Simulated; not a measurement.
# Single-point calculation of P

P (Pmna, 4 atoms in the cell), computed with DFT PBE, scalar-relativistic, plane waves, PAW, no spin polarisation.

The structure derives from a Materials Project entry. Figures and captions count atoms from 1; the log counts them from 0 in places.

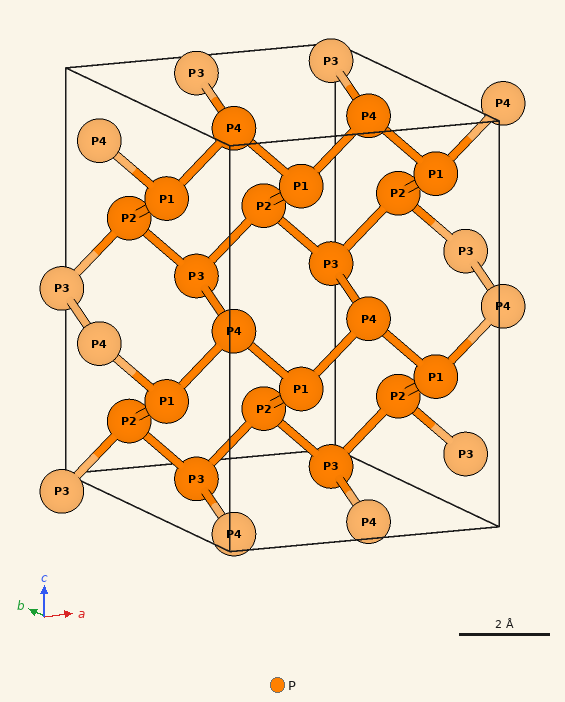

Figure 1. The structure as given in the input (ball-and-stick view of the 2 × 2 repeat of the cell, with the vacuum cut short, seen slightly off an axis; neighbours outside the cell are drawn fainter; atoms are numbered from 1 in the order of the input). Near neighbours in the crystal (not all of them lie inside the picture): P has 3 P at 2.20 to 2.24 Å.

**Key numbers**

- outcome: converged
- space group (tolerance 0.01 Å): Pmna (53)
- electrons treated: 20
- free energy: −3022.6382 eV
- Fermi energy: −2.823 eV
- gap on the k-point mesh: 0.92 eV
- largest force (length of the vector): 0.360 eV/Å
- hardware: 1 thread of Arm Neoverse N1, 98 GiB of memory available, shared host
- wall time: 39 s
- peak memory: 0.61 GiB

**The input**
```yaml
crystal:
  lattice:
    - [3.28372772, 0.0, 0.0]
    - [0.0, 34.85703099, 0.0]
    - [0.0, 0.0, 4.63208471]
  atoms:
    - { symbol: P, position: [0.0, 0.97026143, 0.59215072] }
    - { symbol: P, position: [0.0, 0.02973857, 0.40784928] }
    - { symbol: P, position: [0.5, 0.02973857, 0.09215072] }
    - { symbol: P, position: [0.5, 0.97026143, 0.90784928] }
basis:
  ecutwfc: 420
  fft_grid_basis: typed
kpoints:
  mp_grid: { grid: [10, 1, 8] }
hamiltonian:
  xc: pbe
  pseudopotentials: { kind: paw }
scf:
  occupations: { method: gaussian, width: 0.05 }
  n_extra_bands: 6
output:
  forces: true
  stress: false
  eigenvalues: true
  bader: false
  write_density: false
  volumetric_format: npy
  band_densities:
    - { e_range: [-1.06, -0.45] }
    - { e_range: [0.45, 1.06] }
    - { e_range: [-11.18, -7.59] }
    - { e_range: [-7.59, -4.03] }
    - { e_range: [-11.19, -0.43] }
    - { e_range: [-15.66, -11.67] }
  dos:
    e_range: [-30, 8]
    de: 0.02
    method: { smearing: { sigma: 0.03, scheme: gaussian } }
    projected: { site_lists: { P: [P] } }
checkpoint:
  read: start.run
  write: ck
  compress: false
  write_wavefunctions: false
  write_every: 100000
```

Launched with:
```bash
dft run input.yaml --threads 1 --pin off --max-ram 2560MiB --backend cpu --events-out ev --progress --plain --runs-dir out
```

**The program's output**
```
scf.n_extra_bands = 6 over 10 filled bands (N_el = 20.0): the run solves 16 bands
Engine: dft, aarch64-unknown-linux-gnu
Pseudopotentials: kind: paw
Pseudopotential: P, paw, valence charge 5, recommended cutoff 420 eV (normal), P.paw
Functional definition: PBE
  parameter kappa = 0.804
  parameter beta = 0.06672455060314922
  exchange = pbe_x(kappa = kappa, mu = beta*pi^2/3)
  correlation = pbe_c(beta = beta)
Crystal: 4 atoms, lattice volume = 530.193 Å³
Basis set: ecut = 420 eV, 10485 PW (Γ), exchange–correlation on 48×480×64 points (8 copies of the dense FFT grid, shifted against one another)
Bands: 16, of which v1, the nominal top of the filled ones, is band 10 counted from 1 (9 counted from 0)
Symmetry: 8 space group operations
Space group: Pmna (ITA 53), of the structure as read, at distance tolerance 8.1e-5 Å
k-points: 30 of 80
Non-local potential: P, projectors of the file, l = 0: 2, l = 1: 2, l = 2: 2
PAW form: soft (Blöchl's): semilocal exchange-correlation on the pseudo side does not see the compensation charge
PAW one-centre angular grid: P, 110 points (default); XC on 64 Gauss nodes
Initial density: read from a saved state, or passed on in memory by an earlier SCF of this step, an earlier step, the calling program or the single point that the run made first
Stability of the state it starts from, as read at its close in the unpolarized treatment: not read negative (Ritz values of 1 − χ₀K, real part plus size of imaginary part, from 0.97 to 2.1, by its mixing steps under the symmetry group of the SCF that read it)
Initial wavefunctions: pseudopotential atomic-orbital guess
Functional: x = pbe(κ = 0.804, μ = 0.2195149727645171), c = pbe(β = 0.06672455060314922)
iter 1 solved again at ethr=1.96e-6 eV; its pass at ethr=3.10e-3 eV (dr2=3.92e-4 eV) is discarded
SCF iter   1: F=—  HF=-3022.638149 eV  |F-HF|=—  |Δ(HF+E_count)|=         —  Δρ=8.18e-7  dr2=3.30e-9  ethr=1.96e-6  ⟨swp⟩=3.2  Hψ=5885  notcnv=0
eigensolver tolerance schedule: the retry pair's looser diagonalisation over-reported the residual by 118825.31 of it (diagonalisation noise at an unbounded share of the residual, at the tolerance the schedule requests for it); recorded, not acted on — ethr = c·dr2/N_el stays at c = 1.0e-1
preconditioner: auto → Resta (q_TF=auto, 1.580 Å⁻¹)  ε∞=1.6  [insulator: Δε(μ)=0.925 eV  Ē_g=9.582 eV  σ=0.050 eV  W_gap=1.00  n_scr=34 (ndim 8)  ℏωp=7.2 eV  f_vac=0.802  D(μ)=0.00/eV (n_scr^D=0)  ε∞_Penn≈1.6  vacuum switching on, ρ_ref=6.7e-3 e/Å³]
SCF iter   2: F=—  HF=-3022.638177 eV  |F-HF|=—  |Δ(HF+E_count)|=   2.73e-5  Δρ=4.73e-7  dr2=1.22e-9  ethr=1.65e-11  ⟨swp⟩=12.1  Hψ=3275  notcnv=0
SCF iter   3: F=-3022.638177 eV  HF=-3022.638177 eV  |F-HF|=3.06e-10  |Δ(HF+E_count)|=   5.10e-9  Δρ=1.90e-7  dr2=5.21e-10  ethr=6.08e-12  ⟨swp⟩=2.4  Hψ=1621  notcnv=0
SCF 1 converged in 3 iterations: F = -3022.638177 eV  dr2 = 5.21e-10
  greatest PAW one-centre occupation: 0.808 electrons in one spin orbital (limit 2), on the P atom at site 3 (counted from 0), in its partial waves of l = 0
SCF converged after 3 iterations
Free energy (F): -3022.638177 eV
Harris-Foulkes:  -3022.638177 eV  (|F-HF|=3.06e-10)
Internal energy: -3022.638177 eV  (E = F + TS)
E sigma→0 (E₀):  -3022.638177 eV
Fermi energy:    -2.822981 eV
--- Per-component energies (eV) ---
  E_band       = -190.558449
  E_kinetic    = 280.614180
  E_local      = -11040.410509  (includes V_loc(G=0)·N_el)
  E_nonlocal   = 135.801238
  E_hartree    = 5352.625367
  E_xc         = -245.004258
  E_vxc        = -241.654058  (∫ρ·V_xc dr)
  E_paw        = -2277.383337  (= ΣΔE_a)
  E_vpaw       = -30.161078  (= ΣTr[D̂ρ^β])
  E_aug_tail   = 0.000013  (compensation charges beyond the density's cutoff)
  E_ewald      = 4771.119130
  E_smearing   = -0.000000  (= −TS)
  E_closure    = 0.000000  (closes the sum)
  Σ components = -3022.638177   (vs F -3022.638177, Δ=0.00e0)
--- Forces (eV/Å), atoms counted from 1 ---
  atom   1  P      0.00000000    -0.20884121    -0.29264223
  atom   2  P      0.00000000     0.20884121     0.29264223
  atom   3  P      0.00000000     0.20884121    -0.29264223
  atom   4  P      0.00000000    -0.20884121     0.29264223
  max |Σ_I F_I| component: 5.55e-17 eV/Å
--- Band table (eV; the first three rows and the last of 30) ---
  k-point 0: bands = ["-18.4578", "-15.9698", "-12.5930", "-9.0815", "-7.9440", "-7.8691", "-6.7753", "-5.1891", "-4.9293", "-3.2855", "-2.3606", "-1.7720", "-0.6996", "-0.0091", "1.0655", "1.3077"]
  k-point 1: bands = ["-18.3832", "-16.0835", "-12.5954", "-9.5022", "-7.7117", "-7.5626", "-6.7185", "-5.2463", "-4.6323", "-3.8339", "-1.8626", "-1.7076", "-0.8499", "-0.0388", "1.2640", "1.4124"]
  k-point 2: bands = ["-18.1640", "-16.4063", "-12.5131", "-10.2831", "-7.3105", "-6.7693", "-6.5541", "-5.4156", "-4.6742", "-4.0631", "-1.5494", "-1.2037", "-1.0953", "-0.0509", "1.5210", "1.6868"]
  k-point 29: bands = ["-15.2562", "-15.2562", "-13.2962", "-13.2962", "-8.3591", "-8.3591", "-7.8477", "-7.8477", "-4.3667", "-4.3667", "-0.9632", "-0.9632", "0.4671", "0.4671", "1.9136", "1.9136"]
--- Band densities, each state counted as filled ---
  window                                       electrons  max residual (eV)  cut levels
  e_range: [-1.06, -0.45]                       0.375000             1.5e-6           0
  e_range: [0.45, 1.06]                         0.750000             2.9e-4           0
  e_range: [-11.18, -7.59]                      3.225000             1.3e-6           0
  e_range: [-7.59, -4.03]                       5.375000             2.3e-6           0
  e_range: [-11.19, -0.43]                     16.000000             2.3e-6           0
  e_range: [-15.66, -11.67]                     4.000000             2.3e-6           0
```

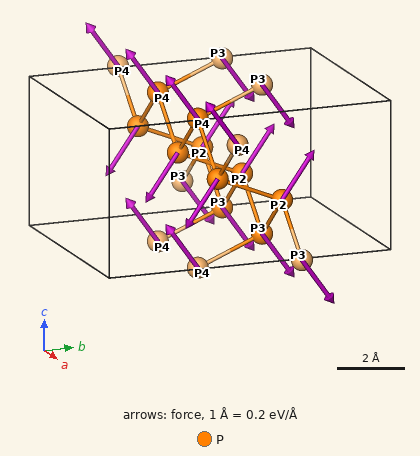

Figure 2. Forces on the atoms as pink arrows (ball-and-stick view of the 2 × 1 repeat of the cell, with the vacuum cut short, seen slightly off an axis; neighbours outside the cell are drawn fainter; atoms are numbered from 1 in the order of the input). The largest act on all 4 P atoms (0.36 eV/Å). The geometry is not a stationary point of this energy.

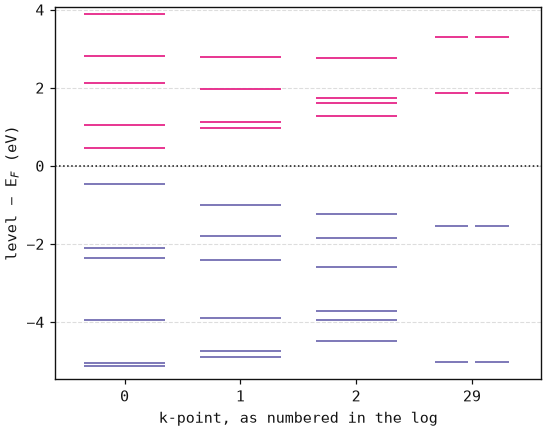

Figure 3. Kohn–Sham levels near the Fermi level (dotted) at the few k-points that the log prints; levels within 0.02 eV of each other stand side by side. Among these points the highest filled and lowest empty levels are 0.92 eV apart, which is the gap on the mesh.
